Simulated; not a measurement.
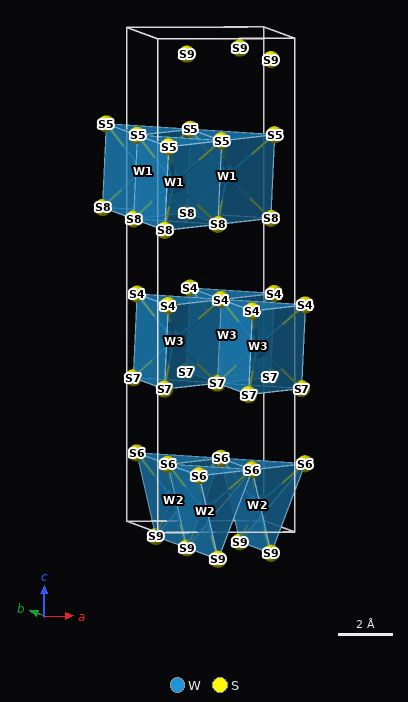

Fig. 1: The structure (polyhedral view of the cell 2 times as large as that of the calculation, set on its symmetry axes, seen slightly off an axis; polyhedra are completed across the faces of the cell; atoms are numbered from 1 in the order of the input). An atom can appear more than once, as a periodic image.

# What a change does: single-point calculation on WS2

System: WS2 (Cm, 9 atoms in the cell).
Method of run 1: DFT r2SCAN, scalar-relativistic, plane waves, PAW, no spin polarisation.

The structure derives from an entry of the Crystallography Open Database. Text and figures count atoms from 1; the logs count them from 0 in places.

Input file, run 1:
```yaml
crystal:
  lattice:
    - [-1.5790003843, -2.7349088907, 0.0]
    - [1.5790003843, -2.7349088907, 0.0]
    - [0.0, -4.5579991573, 18.48999]
  atoms:
    - { symbol: W, position: [-0.59122635, -0.59122635, 0.7095] }
    - { symbol: W, position: [0.2976403167, 0.2976403167, 0.0428333333] }
    - { symbol: W, position: [0.3532069833, 0.3532069833, 0.3761666667] }
    - { symbol: S, position: [0.61684866, 0.61684866, 0.4598] }
    - { symbol: S, position: [-0.3275846733, -0.3275846733, 0.7931333333] }
    - { symbol: S, position: [0.5612819933, 0.5612819933, 0.1264666667] }
    - { symbol: S, position: [0.75792635, 0.75792635, 0.2905] }
    - { symbol: S, position: [-0.1865069833, -0.1865069833, 0.6238333333] }
    - { symbol: S, position: [-0.1309403167, -0.1309403167, 0.9571666667] }
basis:
  ecutwfc: 500
kpoints:
  mp_grid: { grid: [10, 10, 2] }
hamiltonian:
  xc: r2scan
scf:
  occupations: { method: gaussian, width: 0.05 }
output:
  forces: true
  stress: true
  eigenvalues: true
```

Command:
```bash
dft run input.yaml --threads 2 --pin off --max-ram 5120MiB --backend cpu --events-out ev --progress --plain --runs-dir out
```

Hardware: 2 threads of Intel Xeon (Granite Rapids), 32 GiB of memory available, shared host.

Output, shortened to warnings, some set-up lines, iterations and results (run 1):
```
Basis set: ecut = 500 eV, 4029 PW (Γ), exchange–correlation on 96×96×576 points (64 copies of the dense FFT grid, shifted against one another)
Symmetry: 2 space group operations
k-points: 62 of 200 (time reversal used)
Initial density: superposition of atomic densities (neutral atoms: chi_scale 0, normalization atom), corrected by the library's trained network
[...]
SCF iter   1: F=—  HF=-36632.546147 eV  |F-HF|=—  |Δ(HF+E_count)|=         —  Δρ=9.21e-3  dr2=3.90e-1  dr2_τ=2.64e-1  ethr=1.77e-3  ⟨swp⟩=6.9  Hψ=12838  notcnv=0  defer=9
SCF iter   2: F=—  HF=-36632.799860 eV  |F-HF|=—  |Δ(HF+E_count)|=   2.54e-1  Δρ=8.48e-3  dr2=4.02e-1  dr2_τ=1.43e-2  ethr=4.99e-4  ⟨swp⟩=3.0  Hψ=5541  notcnv=0  defer=186
SCF iter   3: F=—  HF=-36632.753292 eV  |F-HF|=—  |Δ(HF+E_count)|=   4.66e-2  Δρ=3.88e-3  dr2=1.76e-1  dr2_τ=4.00e-3  ethr=4.99e-4  ⟨swp⟩=3.2  Hψ=4687  notcnv=0  defer=182
SCF iter   4: F=—  HF=-36632.742834 eV  |F-HF|=—  |Δ(HF+E_count)|=   1.05e-2  Δρ=2.48e-3  dr2=5.68e-2  dr2_τ=6.71e-4  ethr=2.26e-4  ⟨swp⟩=2.3  Hψ=3788  notcnv=0  defer=180
SCF iter   5: F=—  HF=-36632.740169 eV  |F-HF|=—  |Δ(HF+E_count)|=   2.67e-3  Δρ=1.52e-3  dr2=2.20e-2  dr2_τ=1.61e-4  ethr=7.29e-5  ⟨swp⟩=1.6  Hψ=3235  notcnv=0  defer=175
[... 5 lines ...]
SCF iter  11: F=—  HF=-36632.737968 eV  |F-HF|=—  |Δ(HF+E_count)|=   7.19e-6  Δρ=3.22e-5  dr2=2.48e-6  dr2_τ=8.47e-8  ethr=1.66e-8  ⟨swp⟩=2.0  Hψ=4433  notcnv=0  defer=170
SCF iter  12: F=—  HF=-36632.737970 eV  |F-HF|=—  |Δ(HF+E_count)|=   1.60e-6  Δρ=2.16e-5  dr2=3.20e-6  dr2_τ=5.34e-8  ethr=3.18e-9  ⟨swp⟩=2.4  Hψ=4284  notcnv=0  defer=170
SCF iter  13: F=—  HF=-36632.737970 eV  |F-HF|=—  |Δ(HF+E_count)|=   7.03e-8  Δρ=1.19e-5  dr2=2.49e-7  dr2_τ=5.16e-9  ethr=3.18e-9  ⟨swp⟩=2.0  Hψ=3595  notcnv=0  defer=170
SCF iter  14: F=-36632.737970 eV  HF=-36632.737970 eV  |F-HF|=3.02e-8  |Δ(HF+E_count)|=   2.26e-7  Δρ=5.27e-6  dr2=9.08e-8  dr2_τ=1.42e-9  ethr=1.28e-10  ⟨swp⟩=14.4  Hψ=15788 …
SCF 1 converged in 14 iterations: F = -36632.737970 eV  dr2 = 9.08e-8
SCF converged after 14 iterations
Free energy (F): -36632.737970 eV
Harris-Foulkes:  -36632.737970 eV  (|F-HF|=3.02e-8)
Internal energy: -36632.733833 eV  (E = F + TS)
E sigma→0 (E₀):  -36632.735902 eV
Entropy (-TS):   -0.004137 eV (-0.460 meV/atom)
Fermi energy:    11.738599 eV
--- Per-component energies (eV) ---
  E_band       = -619.966131
  E_kinetic    = 2007.323229
  E_local      = -5286.380260  (includes V_loc(G=0)·N_el)
  E_nonlocal   = 174.919992
  E_hartree    = 2100.691845
  E_xc         = -1301.865745
  E_vxc        = -1352.645395  (∫ρ·V_xc dr)
  E_paw        = -29437.312330  (= ΣΔE_a)
  E_vpaw       = -431.493933  (= ΣTr[D̂ρ^β])
  E_aug_tail   = -0.000143  (compensation charges beyond the density's cutoff)
  E_vtau       = 66.929923  (kinetic-family band-sum trace: ∫τ·v_τ [+ j·A + Jᵃ·Aᵃ] dr)
  E_ewald      = -4887.687975
  E_core_change = -2.422447  (= ΣΔE_core)
  E_smearing   = -0.004137  (= −TS)
  E_closure    = 0.000000  (closes the sum)
  Σ components = -36632.737970   (vs F -36632.737970, Δ=0.00e0)
--- Forces (eV/Å), atoms counted from 1 ---
  atom   1  W     -0.00000000     0.00240739    -0.61591918
  atom   2  W      0.00000000    -1.73304608     3.25141299
  atom   3  W     -0.00000000    -0.00068780    -0.63039618
  atom   4  S      0.00000000     0.00016218     0.26093235
  atom   5  S      0.00000000     0.00176281     0.25855623
  atom   6  S      0.00000000     0.75141647     0.21270635
  atom   7  S      0.00000000     0.00329865     0.36009409
  atom   8  S      0.00000000     0.00371936     0.36047829
  atom   9  S     -0.00000000     0.97097786    -3.45786295
  max |Σ_I F_I| component: 1.09e-5 eV/Å
--- Stress (GPa, compression-positive) ---
        7.485133      -0.000000       0.000000
       -0.000000       3.667633      -0.417624
        0.000000      -0.417623       7.773962
  P = ⅓ Tr σ = 6.3089 GPa (63.089 kbar)
```

The input of run 2 differs as follows (lines with − go, lines with + come):
```diff
-    - [0.0, -4.5579991573, 18.48999]
+    - [0.0, -3.6467275149, 18.48999]
-    - { symbol: W, position: [-0.59122635, -0.59122635, 0.7095] }
-    - { symbol: W, position: [0.2976403167, 0.2976403167, 0.0428333333] }
-    - { symbol: W, position: [0.3532069833, 0.3532069833, 0.3761666667] }
-    - { symbol: S, position: [0.61684866, 0.61684866, 0.4598] }
-    - { symbol: S, position: [-0.3275846733, -0.3275846733, 0.7931333333] }
-    - { symbol: S, position: [0.5612819933, 0.5612819933, 0.1264666667] }
-    - { symbol: S, position: [0.75792635, 0.75792635, 0.2905] }
-    - { symbol: S, position: [-0.1865069833, -0.1865069833, 0.6238333333] }
-    - { symbol: S, position: [-0.1309403167, -0.1309403167, 0.9571666667] }
+    - { symbol: W, position: [-0.47302365, -0.47302365, 0.7095] }
+    - { symbol: W, position: [0.30477635, 0.30477635, 0.0428333333] }
+    - { symbol: W, position: [0.41587635, 0.41587635, 0.3761666667] }
+    - { symbol: S, position: [0.69345134, 0.69345134, 0.4598] }
+    - { symbol: S, position: [-0.19544866, -0.19544866, 0.7931333333] }
+    - { symbol: S, position: [0.58235134, 0.58235134, 0.1264666667] }
+    - { symbol: S, position: [0.80632365, 0.80632365, 0.2905] }
+    - { symbol: S, position: [-0.08257635, -0.08257635, 0.6238333333] }
+    - { symbol: S, position: [0.02852365, 0.02852365, 0.9571666667] }
```

What does this change do to the results?

With the same functional and potentials, run 2 lies 127.0 meV per atom lower. The pressure goes from 6.31 to 3.47 GPa. The largest force goes from 3.684 to 0.630 eV/Å. The SCF takes 11 iterations against 14. The plane waves at Γ go from 4029 to 4021.

Output, shortened to warnings, some set-up lines, iterations and results (run 2):
```
Basis set: ecut = 500 eV, 4021 PW (Γ), exchange–correlation on 96×96×576 points (64 copies of the dense FFT grid, shifted against one another)
Symmetry: 2 space group operations
k-points: 62 of 200 (time reversal used)
Initial density: superposition of atomic densities (neutral atoms: chi_scale 0, normalization atom), corrected by the library's trained network
[...]
SCF iter   1: F=—  HF=-36633.683352 eV  |F-HF|=—  |Δ(HF+E_count)|=         —  Δρ=7.60e-3  dr2=9.77e-2  dr2_τ=2.47e-1  ethr=1.77e-3  ⟨swp⟩=7.0  Hψ=12810  notcnv=0  defer=2
SCF iter   2: F=—  HF=-36633.934049 eV  |F-HF|=—  |Δ(HF+E_count)|=   2.51e-1  Δρ=8.67e-3  dr2=3.05e-1  dr2_τ=1.82e-2  ethr=1.25e-4  ⟨swp⟩=3.0  Hψ=6278  notcnv=0  defer=170
SCF iter   3: F=—  HF=-36633.923524 eV  |F-HF|=—  |Δ(HF+E_count)|=   1.05e-2  Δρ=5.87e-3  dr2=3.12e-1  dr2_τ=7.37e-3  ethr=1.25e-4  ⟨swp⟩=4.1  Hψ=6757  notcnv=0  defer=172
SCF iter   4: F=—  HF=-36633.890243 eV  |F-HF|=—  |Δ(HF+E_count)|=   3.33e-2  Δρ=3.23e-3  dr2=6.03e-2  dr2_τ=3.47e-4  ethr=1.25e-4  ⟨swp⟩=2.7  Hψ=4354  notcnv=0  defer=154
SCF iter   5: F=—  HF=-36633.881252 eV  |F-HF|=—  |Δ(HF+E_count)|=   8.99e-3  Δρ=6.99e-4  dr2=4.23e-3  dr2_τ=1.02e-4  ethr=7.73e-5  ⟨swp⟩=2.0  Hψ=4354  notcnv=0  defer=100
SCF iter   6: F=—  HF=-36633.881091 eV  |F-HF|=—  |Δ(HF+E_count)|=   1.61e-4  Δρ=2.31e-4  dr2=1.81e-4  dr2_τ=3.46e-6  ethr=5.43e-6  ⟨swp⟩=2.0  Hψ=3733  notcnv=0  defer=100
SCF iter   7: F=—  HF=-36633.881166 eV  |F-HF|=—  |Δ(HF+E_count)|=   7.51e-5  Δρ=9.16e-5  dr2=2.56e-5  dr2_τ=1.39e-6  ethr=2.33e-7  ⟨swp⟩=2.0  Hψ=4401  notcnv=0  defer=100
SCF iter   8: F=—  HF=-36633.881137 eV  |F-HF|=—  |Δ(HF+E_count)|=   2.89e-5  Δρ=6.36e-5  dr2=1.89e-5  dr2_τ=1.08e-6  ethr=3.28e-8  ⟨swp⟩=2.0  Hψ=4480  notcnv=0  defer=100
SCF iter   9: F=—  HF=-36633.881138 eV  |F-HF|=—  |Δ(HF+E_count)|=   1.07e-6  Δρ=2.36e-5  dr2=1.11e-6  dr2_τ=1.91e-8  ethr=2.43e-8  ⟨swp⟩=2.0  Hψ=3984  notcnv=0  defer=100
SCF iter  10: F=—  HF=-36633.881140 eV  |F-HF|=—  |Δ(HF+E_count)|=   2.00e-6  Δρ=1.45e-5  dr2=1.23e-6  dr2_τ=3.63e-8  ethr=1.42e-9  ⟨swp⟩=2.0  Hψ=4998  notcnv=0  defer=100
SCF iter  11: F=-36633.881140 eV  HF=-36633.881140 eV  |F-HF|=1.12e-8  |Δ(HF+E_count)|=   9.99e-9  Δρ=4.98e-6  dr2=5.39e-8  dr2_τ=6.62e-9  ethr=1.28e-10  ⟨swp⟩=8.3  Hψ=13864  …
SCF 1 converged in 11 iterations: F = -36633.881140 eV  dr2 = 5.39e-8
SCF converged after 11 iterations
Free energy (F): -36633.881140 eV
Harris-Foulkes:  -36633.881140 eV  (|F-HF|=1.12e-8)
Internal energy: -36633.879651 eV  (E = F + TS)
E sigma→0 (E₀):  -36633.880395 eV
Entropy (-TS):   -0.001490 eV (-0.166 meV/atom)
Fermi energy:    11.989931 eV
--- Per-component energies (eV) ---
  E_band       = -620.722129
  E_kinetic    = 2004.013360
  E_local      = -5267.376686  (includes V_loc(G=0)·N_el)
  E_nonlocal   = 173.936935
  E_hartree    = 2092.340482
  E_xc         = -1301.229265
  E_vxc        = -1351.721407  (∫ρ·V_xc dr)
  E_paw        = -29436.911652  (= ΣΔE_a)
  E_vpaw       = -431.107167  (= ΣTr[D̂ρ^β])
  E_aug_tail   = -0.000145  (compensation charges beyond the density's cutoff)
  E_vtau       = 66.847370  (kinetic-family band-sum trace: ∫τ·v_τ [+ j·A + Jᵃ·Aᵃ] dr)
  E_ewald      = -4896.230233
  E_core_change = -2.422447  (= ΣΔE_core)
  E_smearing   = -0.001490  (= −TS)
  E_closure    = 0.000000  (closes the sum)
  Σ components = -36633.881140   (vs F -36633.881140, Δ=0.00e0)
--- Forces (eV/Å), atoms counted from 1 ---
  atom   1  W      0.00000000    -0.00000379    -0.60025802
  atom   2  W      0.00000000     0.00081539    -0.52996872
  atom   3  W      0.00000000    -0.00000168    -0.62996182
  atom   4  S     -0.00000000     0.00005078     0.26118781
  atom   5  S     -0.00000000     0.00002297     0.23440961
  atom   6  S      0.00000000     0.00054374     0.50926120
  atom   7  S     -0.00000000    -0.00003707     0.34211278
  atom   8  S     -0.00000000    -0.00004386     0.35514613
  atom   9  S     -0.00000000    -0.00135627     0.05810742
  max |Σ_I F_I| component: 3.64e-5 eV/Å
--- Stress (GPa, compression-positive) ---
        3.889708      -0.000000      -0.000000
       -0.000000       3.887133       0.002841
       -0.000000       0.002841       2.633618
  P = ⅓ Tr σ = 3.4702 GPa (34.702 kbar)
```

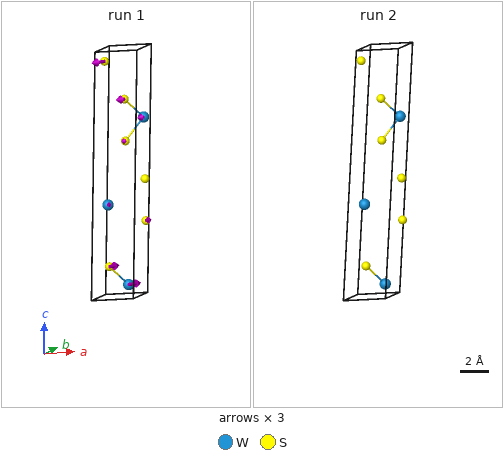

Fig. 2: The two input geometries at one scale (ball-and-stick view of the reduced cell, seen slightly off an axis). The pink arrows on the first give the shifts of the atoms relative to the cell, with their mean removed, magnified 3 times. The largest move relative to the cell is that of an S atom, 0.43 Å. Largest moves by element: S 0.43 Å, W 0.40 Å. (The mean shift of all atoms is removed.) The drawn cell changes at constant volume: a = b stay at 3.158 Å, c 18.512 → 18.580 Å (+0.4 %), α 87.6° → 85.1°, β 87.6° → 85.1°. Among the contacts that change: S–W 3.160 → 2.415 Å, S–W 2.237 → 2.415 Å.

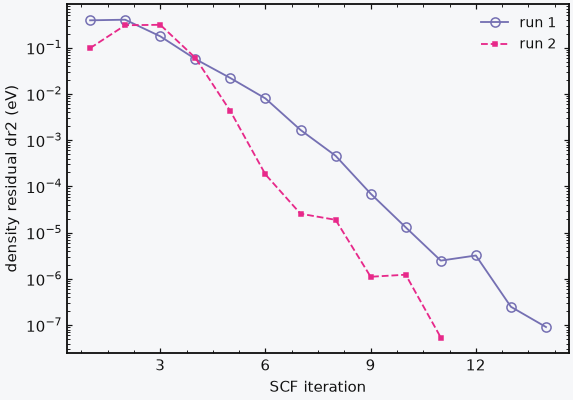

Fig. 3: Convergence of the two runs: density residual dr2 against the SCF iteration. Run 1 takes 14 iterations in all, and run 2 takes 11.

The two runs side by side:

```tsv
quantity	run 1	run 2
outcome	converged	converged
free energy per atom (eV)	−4070.3042	−4070.4312
energy per atom, smearing taken to zero (eV)	−4070.3040	−4070.4312
gap on the mesh (eV)	0.00	0.00
pressure (GPa)	6.31	3.47
largest force (eV/Å)	3.684	0.630
SCF iterations	14	11
irreducible k-points	62	62
plane waves at Γ	4029	4021
wall time (shared host)	23 s	21 s
```

For both runs: Spin–orbit coupling is left out, which matters for W.
